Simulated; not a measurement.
# C10H11ClOZr: a spread of methods and bases

How do the results and run time of C10H11ClOZr respond when the settings are drawn wide?

Computed with an electronic-structure code, Gaussian basis. Level: the settings change from run to run.

### Step 1. The geometry

The structure was relaxed beforehand with PBE0-D4 in a triple-zeta def2 set. Zr takes a core potential in def2 sets; no spin-orbit term is included.

24 atoms, charge 0, spin multiplicity 1.

Atoms are counted from 1 here; the program's logs count them from 0.

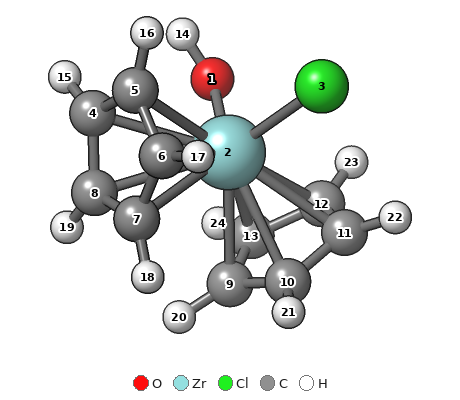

The geometry (oxygen red, zirconium light teal, chlorine green, carbon grey, hydrogen white); atoms are numbered from 1 in the order of the file.

### Step 2. revPBE0/def2-TZVPP

Options: charge -1, multiplicity 2, D3(BJ) with three-body dispersion.

File in.yaml:

```yaml
crystal:
  periodic: [false, false, false]
  atoms:
    - {symbol: O, position_ang: [-1.149794, -0.154793, -2.056944]}
    - {symbol: Zr, position_ang: [-0.370786, 0.359440, -0.316302]}
    - {symbol: Cl, position_ang: [-1.396292, 2.545832, 0.012221]}
    - {symbol: C, position_ang: [-1.832409, -1.590214, 0.424791]}
    - {symbol: C, position_ang: [-2.348395, -0.452043, 1.066171]}
    - {symbol: C, position_ang: [-1.377133, 0.006553, 1.987966]}
    - {symbol: C, position_ang: [-0.261721, -0.840119, 1.902538]}
    - {symbol: C, position_ang: [-0.531112, -1.821176, 0.915374]}
    - {symbol: C, position_ang: [2.051862, -0.318775, -0.251135]}
    - {symbol: C, position_ang: [1.987577, 0.959823, 0.352663]}
    - {symbol: C, position_ang: [1.637149, 1.890323, -0.645434]}
    - {symbol: C, position_ang: [1.467332, 1.192099, -1.856092]}
    - {symbol: C, position_ang: [1.730485, -0.172090, -1.614553]}
    - {symbol: H, position_ang: [-2.040145, -0.484439, -2.177799]}
    - {symbol: H, position_ang: [-2.324651, -2.171834, -0.340105]}
    - {symbol: H, position_ang: [-3.304444, 0.012799, 0.878609]}
    - {symbol: H, position_ang: [-1.469952, 0.879225, 2.615779]}
    - {symbol: H, position_ang: [0.646663, -0.755097, 2.479636]}
    - {symbol: H, position_ang: [0.125337, -2.624691, 0.616562]}
    - {symbol: H, position_ang: [2.314781, -1.241435, 0.243712]}
    - {symbol: H, position_ang: [2.178076, 1.186390, 1.391480]}
    - {symbol: H, position_ang: [1.475885, 2.946027, -0.496043]}
    - {symbol: H, position_ang: [1.141195, 1.615905, -2.793513]}
    - {symbol: H, position_ang: [1.650483, -0.967740, -2.339584]}
basis:
  gaussian: {orbitals: def2-TZVPP}
total_charge: -1
magnetization: {spin_polarized: true, initial_magnetization: 1}
hamiltonian: {xc: {name: revPBE0}, dispersion: d3bjatm}
output: {forces: true}
```

The run is started by

```sh
$ dft run in.yaml --threads 11 --pin off --events-out ev --progress --plain --max-ram 166912MiB --backend cuda --devices 0, --max-vram 75GiB
```

What it wrote (excerpt; [...] marks lines left out):

```text
Functional definition: revPBE0
  name "revPBE0"
  cite "Zhang & Yang, Phys. Rev. Lett. 80, 890 (1998) doi:10.1103/PhysRevLett.80.890"
  cite "Adamo & Barone, J. Chem. Phys. 110, 6158 (1999) doi:10.1063/1.478522"
  cite "Perdew, Burke & Ernzerhof, Phys. Rev. Lett. 77, 3865 (1996) doi:10.1103/PhysRevLett.77.3865"
[...]
3315 factors; their error is unknown
[...]
mean field -26402.36273928 eV, -970.2689345043 hartree, gradient 9.9e-6 eV, S^2 0.753430; 8 other end points of the search recorded, 0 dependent functions left out
[...]
reference -26402.36283908 eV, -970.2689381717 hartree; 55, 54 occupied and 538, 539 virtual orbitals, 3315 factors
Total energy: -26404.23511884 eV, -970.3377431842 hartree
Atom 0 at    -1.149794    -0.154793    -2.056944 Å, force    -1.262369    -0.508770    -1.934677 eV/Å
Atom 1 at    -0.370786     0.359440    -0.316302 Å, force     1.342563    -0.798715     2.072138 eV/Å
Atom 2 at    -1.396292     2.545832     0.012221 Å, force    -0.748692     1.156493    -0.182050 eV/Å
Atom 3 at    -1.832409    -1.590214     0.424791 Å, force     0.129756    -0.561089    -0.017334 eV/Å
Atom 4 at    -2.348395    -0.452043     1.066171 Å, force    -0.423158     0.166253    -0.307067 eV/Å
Atom 5 at    -1.377133     0.006553     1.987966 Å, force     0.170366     0.576178     0.378556 eV/Å
Atom 6 at    -0.261721    -0.840119     1.902538 Å, force     0.317477    -0.273080    -0.084983 eV/Å
[...]
Atom 8 at     2.051862    -0.318775    -0.251135 Å, force    -0.017030    -0.004393     0.242274 eV/Å
Atom 9 at     1.987577     0.959823     0.352663 Å, force     0.476897     0.410860     0.113914 eV/Å
Atom 10 at     1.637149     1.890323    -0.645434 Å, force     0.271978     0.143689     0.143935 eV/Å
Atom 11 at     1.467332     1.192099    -1.856092 Å, force    -0.053213     0.440459    -0.170342 eV/Å
Atom 12 at     1.730485    -0.172090    -1.614553 Å, force     0.060053    -0.612746    -0.280567 eV/Å
Atom 13 at    -2.040145    -0.484439    -2.177799 Å, force     0.090808     0.279600     0.003047 eV/Å
Atom 14 at    -2.324651    -2.171834    -0.340105 Å, force     0.045932     0.037956    -0.035636 eV/Å
Atom 15 at    -3.304444     0.012799     0.878609 Å, force     0.039119    -0.000770    -0.035358 eV/Å
Atom 16 at    -1.469952     0.879225     2.615779 Å, force     0.016318    -0.026965    -0.022521 eV/Å
Atom 17 at     0.646663    -0.755097     2.479636 Å, force     0.021773     0.019516    -0.065194 eV/Å
Atom 18 at     0.125337    -2.624691     0.616562 Å, force     0.013605     0.038252    -0.052197 eV/Å
Atom 19 at     2.314781    -1.241435     0.243712 Å, force    -0.065778     0.010982     0.024555 eV/Å
Atom 20 at     2.178076     1.186390     1.391480 Å, force    -0.056943     0.008767    -0.002304 eV/Å
Atom 21 at     1.475885     2.946027    -0.496043 Å, force    -0.059029    -0.045124     0.026134 eV/Å
Atom 22 at     1.141195     1.615905    -2.793513 Å, force    -0.050917    -0.009431     0.047253 eV/Å
Atom 23 at     1.650483    -0.967740    -2.339584 Å, force    -0.004815     0.010704     0.023879 eV/Å
Dipole moment:     0.279912    -0.651430     0.242290 e Å
```

It took 7.5 s on 1 × H100 with 11 threads of AMD EPYC 7R13, shared host; peak host memory 1.6 GiB.

Largest force 2.595 eV/Å, ⟨S²⟩ 0.753.

### Step 3. B3LYP5/def2-mTZVPP

Options: atoms shaken by 0.08 Å, high accuracy.

File in.yaml:

```yaml
crystal:
  periodic: [false, false, false]
  atoms:
    - {symbol: O, position_ang: [-1.278974, -0.138954, -2.052560]}
    - {symbol: Zr, position_ang: [-0.499025, 0.170443, -0.463124]}
    - {symbol: Cl, position_ang: [-1.482943, 2.454712, -0.055141]}
    - {symbol: C, position_ang: [-1.904468, -1.501978, 0.346608]}
    - {symbol: C, position_ang: [-2.235617, -0.618666, 0.931997]}
    - {symbol: C, position_ang: [-1.411865, 0.008547, 2.037296]}
    - {symbol: C, position_ang: [-0.181813, -0.814982, 1.920040]}
    - {symbol: C, position_ang: [-0.302418, -1.832095, 1.044794]}
    - {symbol: C, position_ang: [2.063770, -0.333037, -0.146621]}
    - {symbol: C, position_ang: [2.019638, 0.950176, 0.329485]}
    - {symbol: C, position_ang: [1.676527, 1.701394, -0.763337]}
    - {symbol: C, position_ang: [1.487708, 1.067693, -1.957513]}
    - {symbol: C, position_ang: [1.718424, -0.130505, -1.716124]}
    - {symbol: H, position_ang: [-2.103608, -0.570953, -2.138431]}
    - {symbol: H, position_ang: [-2.410297, -2.113696, -0.312111]}
    - {symbol: H, position_ang: [-3.256243, -0.019459, 0.853335]}
    - {symbol: H, position_ang: [-1.616975, 0.873546, 2.630310]}
    - {symbol: H, position_ang: [0.635117, -0.754909, 2.454196]}
    - {symbol: H, position_ang: [0.000398, -2.609067, 0.543351]}
    - {symbol: H, position_ang: [2.309466, -1.216988, 0.236684]}
    - {symbol: H, position_ang: [2.282692, 1.197955, 1.369714]}
    - {symbol: H, position_ang: [1.313992, 2.944920, -0.538886]}
    - {symbol: H, position_ang: [1.201578, 1.550265, -2.675401]}
    - {symbol: H, position_ang: [1.566881, -0.977584, -2.376364]}
basis:
  gaussian: {orbitals: def2-mTZVPP}
hamiltonian: {xc: {name: B3LYP5}}
accuracy: high
output: {forces: true}
```

The command is unchanged.

What it wrote (excerpt; [...] marks lines left out):

```text
Functional definition: B3LYP5
  name "B3LYP5"
  cite "Stephens, Devlin, Chabalowski & Frisch, J. Phys. Chem. 98, 11623 (1994) doi:10.1021/j100096a001"
  cite "Becke, Phys. Rev. A 38, 3098 (1988) doi:10.1103/PhysRevA.38.3098"
  cite "Lee, Yang & Parr, Phys. Rev. B 37, 785 (1988) doi:10.1103/PhysRevB.37.785"
  cite "Vosko, Wilk & Nusair, Can. J. Phys. 58, 1200 (1980) doi:10.1139/p80-159"
[...]
7209 factors; integrals over basis functions are off by at most 7.1e-8 eV
[...]
mean field -26388.95184060 eV, -969.7760930681 hartree, gradient 2.0e-8 eV, S^2 0.000000; 0 other end points of the search recorded, 0 dependent functions left out
[...]
reference -26388.95190512 eV, -969.7760954390 hartree; 54, 54 occupied and 275, 275 virtual orbitals, 7209 factors
Total energy: -26388.95190512 eV, -969.7760954390 hartree
[...]
Atom 14 at    -2.410297    -2.113696    -0.312111 Å, force    -0.577299    -1.343831    -1.344033 eV/Å
Atom 15 at    -3.256243    -0.019459     0.853335 Å, force     1.750686    -1.378509    -0.178595 eV/Å
Atom 16 at    -1.616975     0.873546     2.630310 Å, force     0.039470     0.302458    -0.063784 eV/Å
Atom 17 at     0.635117    -0.754909     2.454196 Å, force     4.082887     0.908173     2.912007 eV/Å
Atom 18 at     0.000398    -2.609067     0.543351 Å, force     3.030302    -4.059829    -1.634788 eV/Å
Atom 19 at     2.309466    -1.216988     0.236684 Å, force     1.058909    -3.308487     1.634277 eV/Å
Atom 20 at     2.282692     1.197955     1.369714 Å, force    -0.445941     0.431148    -0.780056 eV/Å
Atom 21 at     1.313992     2.944920    -0.538886 Å, force     1.426468    -3.843328    -1.059776 eV/Å
Atom 22 at     1.201578     1.550265    -2.675401 Å, force    -3.067898     4.730424    -8.290806 eV/Å
Atom 23 at     1.566881    -0.977584    -2.376364 Å, force     0.367457    -0.089340    -0.012247 eV/Å
Dipole moment:    -0.029788    -0.959938     0.067027 e Å
```

Run time: 6.5 s. Hardware: 1 × H100 with 11 threads of AMD EPYC 7R13, shared host; peak host memory 1.8 GiB.

Largest force 30.589 eV/Å, dipole 4.62 D.

### Step 4. CAM-B3LYP/def2-SVP

Options: atoms shaken by 0.08 Å, a point charge of -1.00 e beside it, D4 dispersion.

File in.yaml:

```yaml
crystal:
  periodic: [false, false, false]
  atoms:
    - {symbol: O, position_ang: [-1.308763, -0.188564, -2.174473]}
    - {symbol: Zr, position_ang: [-0.398023, 0.313973, -0.150513]}
    - {symbol: Cl, position_ang: [-1.257936, 2.547856, 0.017808]}
    - {symbol: C, position_ang: [-1.782863, -1.475989, 0.453339]}
    - {symbol: C, position_ang: [-2.341965, -0.294722, 1.108718]}
    - {symbol: C, position_ang: [-1.337234, 0.073371, 1.964843]}
    - {symbol: C, position_ang: [-0.428251, -0.880402, 1.825932]}
    - {symbol: C, position_ang: [-0.381211, -1.674916, 1.016930]}
    - {symbol: C, position_ang: [2.064709, -0.243775, -0.139114]}
    - {symbol: C, position_ang: [1.978923, 0.854532, 0.383978]}
    - {symbol: C, position_ang: [1.619577, 2.003879, -0.660633]}
    - {symbol: C, position_ang: [1.490831, 1.152014, -1.805243]}
    - {symbol: C, position_ang: [1.681512, -0.122491, -1.604161]}
    - {symbol: H, position_ang: [-2.220273, -0.461358, -2.123531]}
    - {symbol: H, position_ang: [-2.407712, -2.116137, -0.380063]}
    - {symbol: H, position_ang: [-3.386468, -0.011485, 0.823898]}
    - {symbol: H, position_ang: [-1.478932, 0.918477, 2.678030]}
    - {symbol: H, position_ang: [0.760191, -0.668507, 2.569981]}
    - {symbol: H, position_ang: [0.127105, -2.709855, 0.541957]}
    - {symbol: H, position_ang: [2.237103, -1.273769, 0.336016]}
    - {symbol: H, position_ang: [2.169018, 1.072995, 1.428993]}
    - {symbol: H, position_ang: [1.530164, 2.878033, -0.517126]}
    - {symbol: H, position_ang: [1.074977, 1.507076, -2.779330]}
    - {symbol: H, position_ang: [1.630724, -0.942840, -2.119856]}
basis:
  gaussian: {orbitals: def2-SVP, point_charges: [{charge: -1.00, position_ang: [5.455, -0.192, 0.431]}]}
hamiltonian: {xc: {name: CAM-B3LYP}, dispersion: d4}
output: {forces: true}
```

The run is started by

```sh
$ dft run in.yaml --threads 11 --pin off --events-out ev --progress --plain --max-ram 166912MiB --backend cpu
```

What it wrote (excerpt; [...] marks lines left out):

```text
Functional definition: CAM-B3LYP
  name "CAM-B3LYP"
  cite "Yanai, Tew & Handy, Chem. Phys. Lett. 393, 51 (2004) doi:10.1016/j.cplett.2004.06.011"
  cite "Iikura, Tsuneda, Yanai & Hirao, J. Chem. Phys. 115, 3540 (2001) doi:10.1063/1.1383587"
  cite "Becke, Phys. Rev. A 38, 3098 (1988) doi:10.1103/PhysRevA.38.3098"
  cite "Lee, Yang & Parr, Phys. Rev. B 37, 785 (1988) doi:10.1103/PhysRevB.37.785"
  cite "Vosko, Wilk & Nusair, Can. J. Phys. 58, 1200 (1980) doi:10.1139/p80-159"
[...]
  # Exact exchange under (alpha + beta erf(omega r))/r, Becke's under what is left of 1/r.
[...]
2640 factors; integrals over basis functions are off by at most 1.2e-3 eV
688 factors; integrals over basis functions are off by at most 6.4e-6 eV
[...]
mean field -26373.40965043 eV, -969.2049281143 hartree, gradient 8.0e-5 eV, S^2 0.000000; 0 other end points of the search recorded, 0 dependent functions left out
[...]
Atom 14 at    -2.407712    -2.116137    -0.380063 Å, force     2.011885     1.600875     2.161149 eV/Å
Atom 15 at    -3.386468    -0.011485     0.823898 Å, force     1.123174     0.507748     0.631365 eV/Å
Atom 16 at    -1.478932     0.918477     2.678030 Å, force     0.866928    -0.767334    -0.453480 eV/Å
Atom 17 at     0.760191    -0.668507     2.569981 Å, force    -3.475950    -0.578358    -1.895034 eV/Å
Atom 18 at     0.127105    -2.709855     0.541957 Å, force    -0.637911     3.361905     2.034948 eV/Å
Atom 19 at     2.237103    -1.273769     0.336016 Å, force     0.251653     1.825966    -0.637832 eV/Å
Atom 20 at     2.169018     1.072995     1.428993 Å, force     0.217781     0.180230     0.189673 eV/Å
Atom 21 at     1.530164     2.878033    -0.517126 Å, force    -1.427519    12.643693     1.950312 eV/Å
Atom 22 at     1.074977     1.507076    -2.779330 Å, force     0.501552     0.011929     0.603619 eV/Å
Atom 23 at     1.630724    -0.942840    -2.119856 Å, force    -0.383442    -4.541913    -3.914026 eV/Å
Dipole moment:     0.718980    -0.870798     0.760343 e Å
```

It took 5.5 s on 11 threads of AMD EPYC 7R13, shared host; peak memory 1.6 GiB.

Largest force 28.325 eV/Å, dipole 6.54 D.

### Step 5. HSE06/def2-TZVPD

Options: coordinates scaled by 1.25, D3(BJ) with three-body dispersion.

File in.yaml:

```yaml
crystal:
  periodic: [false, false, false]
  atoms:
    - {symbol: O, position_ang: [-1.437242, -0.193491, -2.571180]}
    - {symbol: Zr, position_ang: [-0.463482, 0.449300, -0.395378]}
    - {symbol: Cl, position_ang: [-1.745366, 3.182290, 0.015277]}
    - {symbol: C, position_ang: [-2.290511, -1.987768, 0.530989]}
    - {symbol: C, position_ang: [-2.935494, -0.565053, 1.332714]}
    - {symbol: C, position_ang: [-1.721417, 0.008191, 2.484958]}
    - {symbol: C, position_ang: [-0.327151, -1.050148, 2.378173]}
    - {symbol: C, position_ang: [-0.663890, -2.276471, 1.144218]}
    - {symbol: C, position_ang: [2.564827, -0.398468, -0.313918]}
    - {symbol: C, position_ang: [2.484471, 1.199778, 0.440829]}
    - {symbol: C, position_ang: [2.046436, 2.362903, -0.806793]}
    - {symbol: C, position_ang: [1.834165, 1.490123, -2.320114]}
    - {symbol: C, position_ang: [2.163106, -0.215113, -2.018191]}
    - {symbol: H, position_ang: [-2.550182, -0.605549, -2.722249]}
    - {symbol: H, position_ang: [-2.905814, -2.714792, -0.425132]}
    - {symbol: H, position_ang: [-4.130555, 0.015999, 1.098262]}
    - {symbol: H, position_ang: [-1.837440, 1.099031, 3.269724]}
    - {symbol: H, position_ang: [0.808329, -0.943871, 3.099544]}
    - {symbol: H, position_ang: [0.156672, -3.280864, 0.770703]}
    - {symbol: H, position_ang: [2.893476, -1.551793, 0.304641]}
    - {symbol: H, position_ang: [2.722596, 1.482987, 1.739350]}
    - {symbol: H, position_ang: [1.844857, 3.682534, -0.620054]}
    - {symbol: H, position_ang: [1.426493, 2.019881, -3.491892]}
    - {symbol: H, position_ang: [2.063104, -1.209674, -2.924480]}
basis:
  gaussian: {orbitals: def2-TZVPD}
hamiltonian: {xc: {name: HSE06}, dispersion: d3bjatm}
output: {forces: true}
```

The run is started by

```sh
$ dft run in.yaml --threads 11 --pin off --events-out ev --progress --plain --max-ram 166912MiB --backend cuda --devices 0, --max-vram 75GiB
```

What it wrote (excerpt; [...] marks lines left out):

```text
Functional definition: HSE06
  name "HSE06"
  cite "Heyd, Scuseria & Ernzerhof, J. Chem. Phys. 118, 8207 (2003) doi:10.1063/1.1564060"
  cite "Krukau, Vydrov, Izmaylov & Scuseria, J. Chem. Phys. 125, 224106 (2006) doi:10.1063/1.2404663"
  cite "Heyd & Scuseria, J. Chem. Phys. 120, 7274 (2004) doi:10.1063/1.1668634"
  cite "Ernzerhof & Perdew, J. Chem. Phys. 109, 3313 (1998) doi:10.1063/1.476928"
  cite "Perdew, Burke & Ernzerhof, Phys. Rev. Lett. 77, 3865 (1996) doi:10.1103/PhysRevLett.77.3865"
  parent pbe
[...]
  # The whole range is PBE's own exchange, as in plane waves. The composition of these papers is wPBEh.
[...]
3192 factors; their error is unknown
350 factors; integrals over basis functions are off by at most 1.2e-6 eV
[...]
Atom 14 at    -2.905814    -2.714792    -0.425132 Å, force     2.217958     2.628317     3.346092 eV/Å
Atom 15 at    -4.130555     0.015999     1.098262 Å, force     4.276899    -2.036337     0.801765 eV/Å
Atom 16 at    -1.837440     1.099031     3.269724 Å, force     0.434535    -3.833271    -2.844643 eV/Å
Atom 17 at     0.808329    -0.943871     3.099544 Å, force    -4.008223    -0.353883    -2.588384 eV/Å
Atom 18 at     0.156672    -3.280864     0.770703 Å, force    -2.909899     3.569134     1.321588 eV/Å
Atom 19 at     2.893476    -1.551793     0.304641 Å, force    -1.192964     4.083410    -2.184657 eV/Å
Atom 20 at     2.722596     1.482987     1.739350 Å, force    -0.860201    -1.008951    -4.603357 eV/Å
Atom 21 at     1.844857     3.682534    -0.620054 Å, force     0.619394    -4.704445    -0.641149 eV/Å
Atom 22 at     1.426493     2.019881    -3.491892 Å, force     1.403096    -1.898928     4.186236 eV/Å
Atom 23 at     2.063104    -1.209674    -2.924480 Å, force     0.300250     3.529084     3.236801 eV/Å
Dipole moment:     0.546647    -0.982042     0.394832 e Å
```

Run time: 3.8 s. Hardware: 1 × H100 with 11 threads of AMD EPYC 7R13, shared host; peak host memory 1.4 GiB.

Largest force 5.892 eV/Å, dipole 5.72 D.

### Step 6. wB97/cc-pVTZ-DK

File in.yaml:

```yaml
crystal:
  periodic: [false, false, false]
  atoms:
    - {symbol: O, position_ang: [-1.149794, -0.154793, -2.056944]}
    - {symbol: Zr, position_ang: [-0.370786, 0.359440, -0.316302]}
    - {symbol: Cl, position_ang: [-1.396292, 2.545832, 0.012221]}
    - {symbol: C, position_ang: [-1.832409, -1.590214, 0.424791]}
    - {symbol: C, position_ang: [-2.348395, -0.452043, 1.066171]}
    - {symbol: C, position_ang: [-1.377133, 0.006553, 1.987966]}
    - {symbol: C, position_ang: [-0.261721, -0.840119, 1.902538]}
    - {symbol: C, position_ang: [-0.531112, -1.821176, 0.915374]}
    - {symbol: C, position_ang: [2.051862, -0.318775, -0.251135]}
    - {symbol: C, position_ang: [1.987577, 0.959823, 0.352663]}
    - {symbol: C, position_ang: [1.637149, 1.890323, -0.645434]}
    - {symbol: C, position_ang: [1.467332, 1.192099, -1.856092]}
    - {symbol: C, position_ang: [1.730485, -0.172090, -1.614553]}
    - {symbol: H, position_ang: [-2.040145, -0.484439, -2.177799]}
    - {symbol: H, position_ang: [-2.324651, -2.171834, -0.340105]}
    - {symbol: H, position_ang: [-3.304444, 0.012799, 0.878609]}
    - {symbol: H, position_ang: [-1.469952, 0.879225, 2.615779]}
    - {symbol: H, position_ang: [0.646663, -0.755097, 2.479636]}
    - {symbol: H, position_ang: [0.125337, -2.624691, 0.616562]}
    - {symbol: H, position_ang: [2.314781, -1.241435, 0.243712]}
    - {symbol: H, position_ang: [2.178076, 1.186390, 1.391480]}
    - {symbol: H, position_ang: [1.475885, 2.946027, -0.496043]}
    - {symbol: H, position_ang: [1.141195, 1.615905, -2.793513]}
    - {symbol: H, position_ang: [1.650483, -0.967740, -2.339584]}
basis:
  gaussian: {orbitals: cc-pVTZ-DK}
hamiltonian: {xc: {name: wB97}}
```

The command is unchanged.

What it wrote (excerpt; [...] marks lines left out):

```text
Functional definition: wB97
  name "wB97"
  cite "Chai & Head-Gordon, J. Chem. Phys. 128, 084106 (2008) doi:10.1063/1.2834918"
  cite "Becke, J. Chem. Phys. 107, 8554 (1997) doi:10.1063/1.475007"
[...]
  # The coefficients of nought are those of the uniform gas.
[...]
      + integral(e_c_pw_opposite_spin*poly(b97_u_opposite, 1, cos1, cos2, cos3, cos4))
3295 factors; their error is unknown
995 factors; integrals over basis functions are off by at most 1.9e-5 eV
[...]
mean field -123095.25313473 eV, -4523.6671157421 hartree, gradient 2.4e-5 eV, S^2 0.000000; 0 other end points of the search recorded, 0 dependent functions left out
reference -123095.25311306 eV, -4523.6671149456 hartree; 68, 68 occupied and 527, 527 virtual orbitals, 3295 factors
Total energy: -123095.25311306 eV, -4523.6671149456 hartree
Relativity: scalar
```

Wall time 5.5 s (1 × H100 with 11 threads of AMD EPYC 7R13, shared host); peak host memory 1.4 GiB.

(Continued in part 2 of 2.)
